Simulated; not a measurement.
# CsH: 6 runs along one coordinate

System: CsH (2 atoms in the cell).
Method: Kohn-Sham DFT of a periodic cell, HSE06, built-in PAW, no spin polarisation.

The 6 runs differ only in the geometry, by an even scaling of the cell at fixed fractional positions. The structure derives from an entry of the Crystallography Open Database.

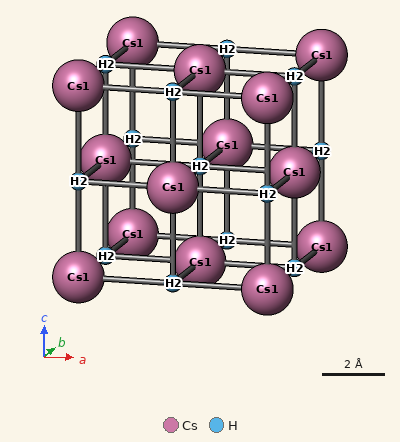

Figure 1. The structure of run 4 (ball-and-stick view of the cell 4 times as large as that of the calculation, set on its symmetry axes, seen slightly off an axis; atoms are numbered from 1 in the order of the input).

## Input of run 4
```yaml
crystal:
  lattice:
    - [0.0, 3.188, 3.188]
    - [3.188, 0.0, 3.188]
    - [3.188, 3.188, 0.0]
  atoms:
    - { symbol: Cs, position: [0.0, 0.0, 0.0] }
    - { symbol: H, position: [0.5, 0.5, 0.5] }
hamiltonian:
  xc: hse06
  pseudopotentials: { kind: paw }
kpoints:
  mp_grid: { grid: [4, 4, 4] }
scf:
  occupations: { method: fermi_dirac, width: 0.05 }
output:
  forces: true
  stress: true
  eigenvalues: true
```

Run 2 differs from it as follows:
```diff
-    - [0.0, 3.188, 3.188]
-    - [3.188, 0.0, 3.188]
-    - [3.188, 3.188, 0.0]
+    - [0.0, 3.1449136372, 3.1449136372]
+    - [3.1449136372, 0.0, 3.1449136372]
+    - [3.1449136372, 3.1449136372, 0.0]
```

## Results, with one run withheld

| run | volume per atom (Å³) | free energy per atom, from the lowest run given (meV) | pressure (GPa) | gap on the mesh (eV) |
| --- | --- | --- | --- | --- |
| 1 | 30.457 | 5.84 | 0.84 | 3.19 |
| 2 | 31.105 | ? | ? | ? |
| 3 | 31.753 | 1.15 | 0.35 | 3.24 |
| 4 | 32.401 | 0.16 | 0.14 | 3.26 |
| 5 | 33.049 | 0.00 | −0.05 | 3.28 |
| 6 | 33.697 | 0.58 | −0.23 | 3.29 |

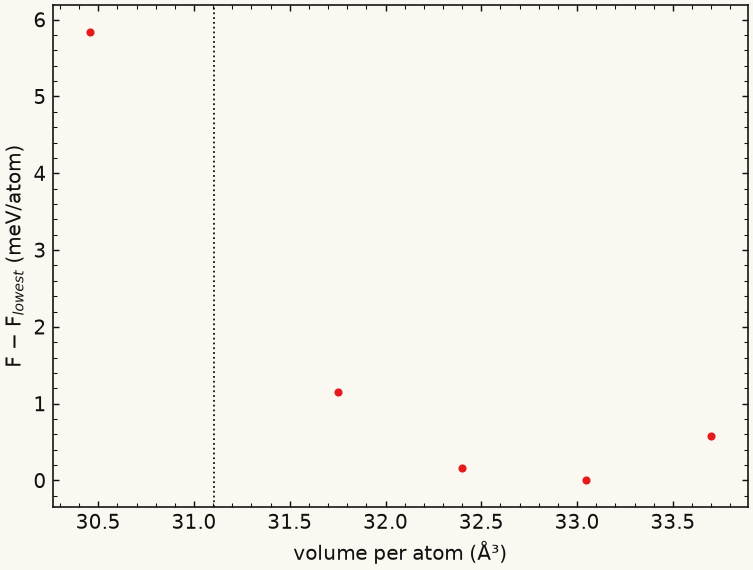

Figure 2. Free energy per atom of the runs given; the dotted line marks run 2.

Fit the runs given and predict run 2.

A cubic polynomial in V^(−2/3) (the Birch–Murnaghan form), fitted to the 5 runs given, misses them by under 0.01 meV per atom. With x = V^(−2/3) − 0.09872 Å⁻², it reads F = 0.33035 + 581.76 x + 2.3022e+05 x² − 1.1146e+06 x³ (meV per atom). At run 2 it gives 3.02 meV per atom, and the run itself gives 3.00. The slope of the fit gives a pressure −dF/dV of 0.58 GPa there, and the run prints 0.58 GPa. The fit has its minimum at 32.863 Å³ per atom, where V d²F/dV² gives 9.65 GPa: the bulk modulus at this level, since symmetry fixes the shape and the positions. The gap on the mesh goes, without turning, from 3.19 eV in run 1 to 3.29 eV in run 6; run 2 has 3.22 eV. These are gaps of this functional on this mesh, which can miss the band edges; they aren't the measured gap.

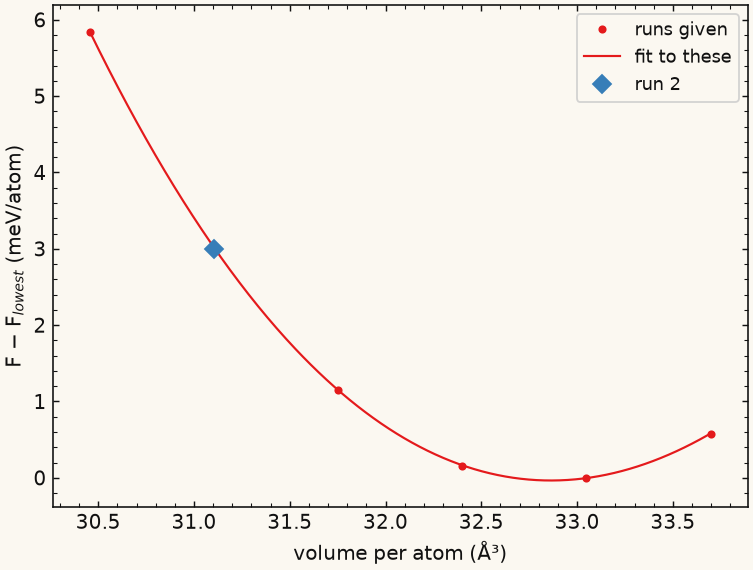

Figure 3. The fit and the withheld run.

## Output, shortened to warnings, some set-up lines, iterations and results (run 2)
```
Warning: output.stress: scf.convergence.dr2_threshold = 1e-7 eV (the SCF's general default) is looser than the 2e-10 eV advised for a printed stress (1e-10 eV for each atom of the cell: 2). What an SCF threshold leaves in a stress goes as its square root, and in the free energy as the threshold itself, and one threshold admits the most on a small cell: of the crystals measured, under no hybrid …
Warning: output.stress: scf.exx.energy_threshold = 1e-6 eV is looser than the 2e-8 eV advised for a stress under a hybrid functional (1e-8 eV for each atom of the cell: 2). Every SCF of the exchange loop can meet its threshold on dr2 while the loop round them stops early: no threshold on dr2 bounds what that leaves in the stress. Set scf.exx.energy_threshold to 2e-8 eV or tighter. The threshold …
Basis set: ecut = 420 eV, 1243 PW (Γ), exchange–correlation on 60×60×60 points (8 copies of the dense FFT grid, shifted against one another)
Symmetry: 48 space group operations
k-points: 8 of 64
Initial density: superposition of atomic densities (neutral atoms: chi_scale 0, normalization atom), corrected by the library's trained network
[...]
SCF iter   1: F=—  HF=-5686.946986 eV  |F-HF|=—  |Δ(HF+E_count)|=         —  Δρ=4.70e-4  dr2=2.71e-4  ethr=1.77e-3  ⟨swp⟩=2.0  Hψ=598  notcnv=0
SCF iter   2: F=-5686.947130 eV  HF=-5686.947089 eV  |F-HF|=4.13e-5  |Δ(HF+E_count)|=   1.03e-4  Δρ=1.21e-4  dr2=5.55e-6  ethr=5.58e-8  ⟨swp⟩=3.8  Hψ=407  notcnv=0
SCF 1 stopped early in 2 iterations: F = -5686.947130 eV  dr2 = 5.55e-6
SCF iter   1: F=—  HF=-5691.959928 eV  |F-HF|=—  |Δ(HF+E_count)|=         —  Δρ=1.40e-3  dr2=1.29e-3  ethr=5.55e-7  ⟨swp⟩=9.2  Hψ=469  notcnv=0
SCF iter   2: F=—  HF=-5691.959825 eV  |F-HF|=—  |Δ(HF+E_count)|=   1.03e-4  Δρ=7.21e-4  dr2=2.68e-4  ethr=5.55e-7  ⟨swp⟩=3.8  Hψ=158  notcnv=0
SCF iter   3: F=—  HF=-5691.960973 eV  |F-HF|=—  |Δ(HF+E_count)|=   1.15e-3  Δρ=2.60e-4  dr2=4.86e-5  ethr=5.55e-7  ⟨swp⟩=3.5  Hψ=154  notcnv=0
SCF iter   4: F=—  HF=-5691.960978 eV  |F-HF|=—  |Δ(HF+E_count)|=   5.36e-6  Δρ=4.63e-5  dr2=2.23e-6  ethr=4.54e-7  ⟨swp⟩=2.9  Hψ=119  notcnv=0
SCF iter   5: F=-5691.960989 eV  HF=-5691.960990 eV  |F-HF|=9.51e-8  |Δ(HF+E_count)|=   1.12e-5  Δρ=1.88e-5  dr2=3.64e-7  ethr=1.12e-8  ⟨swp⟩=5.0  Hψ=267  notcnv=0
SCF 2 stopped early in 5 iterations: F = -5691.960989 eV  dr2 = 3.64e-7
SCF iter   1: F=—  HF=-5691.961061 eV  |F-HF|=—  |Δ(HF+E_count)|=         —  Δρ=1.92e-5  dr2=1.70e-7  ethr=1.84e-7  ⟨swp⟩=4.0  Hψ=176  notcnv=0
SCF iter   2: F=—  HF=-5691.961061 eV  |F-HF|=—  |Δ(HF+E_count)|=   1.48e-8  Δρ=7.06e-6  dr2=1.46e-8  ethr=1.28e-9  ⟨swp⟩=3.4  Hψ=140  notcnv=0
SCF iter   3: F=-5691.961061 eV  HF=-5691.961061 eV  |F-HF|=2.75e-9  |Δ(HF+E_count)|=   5.83e-9  Δρ=1.94e-6  dr2=6.81e-9  ethr=1.06e-10  ⟨swp⟩=4.8  Hψ=236  notcnv=0  defer=1
SCF 3 converged in 3 iterations: F = -5691.961061 eV  dr2 = 6.81e-9
  Residual-converged pass: ⟨swp⟩=3.0  Hψ=134  notcnv=0  max |occ|·‖R‖ = 2.3e-6 eV (tolerance 2.4e-6 eV)  dr2=6.88e-9  dr2_onsite=2.42e-10  max |Δocc| = 4.0e-24
hybrid outer 2: dexx = +5.736e-8 eV, tail = 1.53e-8 eV, Δε = 1.02e-3 eV (about 6.91e-5 eV left of the loop's levels)
hybrid SCF converged: 2 outer / 8 inner (+2 warm-up), last move |dexx| = 5.74e-8 eV, tail = 1.53e-8 eV
Stability not checked: this state was not tested for a lower state beside it, because the functional holds exact exchange (a hybrid, or Hartree-Fock), whose exchange loop this test does not read (fock_operator; see scf.lower_state_search)
Free energy (F): -5691.961061 eV
Frozen-core exchange: fock
Harris-Foulkes:  -5691.961061 eV  (|F-HF|=2.75e-9)
Internal energy: -5691.961061 eV  (E = F + TS)
E sigma→0 (E₀):  -5691.961061 eV
Fermi energy:    4.555967 eV
--- Per-component energies (eV) ---
  E_band       = -69.614034
  E_kinetic    = 155.679497
  E_local      = -256.077335  (includes V_loc(G=0)·N_el)
  E_nonlocal   = 31.476458
  E_hartree    = 85.709537
  E_xc         = -147.504497
  E_vxc        = -111.377325  (∫ρ·V_xc dr)
  E_exx        = -17.752758  (= α·E_x^exact, valence–valence)
  E_paw        = -5090.528632  (= ΣΔE_a)
  E_vpaw       = -25.226666  (= ΣTr[D̂ρ^β])
  E_aug_tail   = -0.001073  (compensation charges beyond the density's cutoff)
  E_ewald      = -452.804458
  E_core_change = -0.157801  (= ΣΔE_core)
  E_smearing   = -0.000000  (= −TS)
  E_closure    = 0.000000  (closes the sum)
  Σ components = -5691.961061   (vs F -5691.961061, Δ=9.09e-13)
--- Forces (eV/Å), atoms counted from 1 ---
  atom   1  Cs     0.00000000     0.00000000     0.00000000
  atom   2  H      0.00000000    -0.00000000     0.00000000
  max |Σ_I F_I| component: 3.22e-30 eV/Å
--- Stress (GPa, compression-positive) ---
        0.581920       0.000000      -0.000000
       -0.000000       0.581920       0.000000
       -0.000000       0.000000       0.581920
  P = ⅓ Tr σ = 0.5819 GPa (5.819 kbar)
```

The program warns: the exchange loop's threshold is looser than advised for the stress; the SCF threshold is looser than advised for the printed stress.

Timing: 6 timed runs behind this (HSE06 single point; inputs of 2 atoms) took 16 to 22 s of wall time each (median 21 s), on one NVIDIA H100 GPU, with 2 threads of AMD EPYC 7R13 (Zen 3). The hosts were shared with other jobs. The program was a development build.
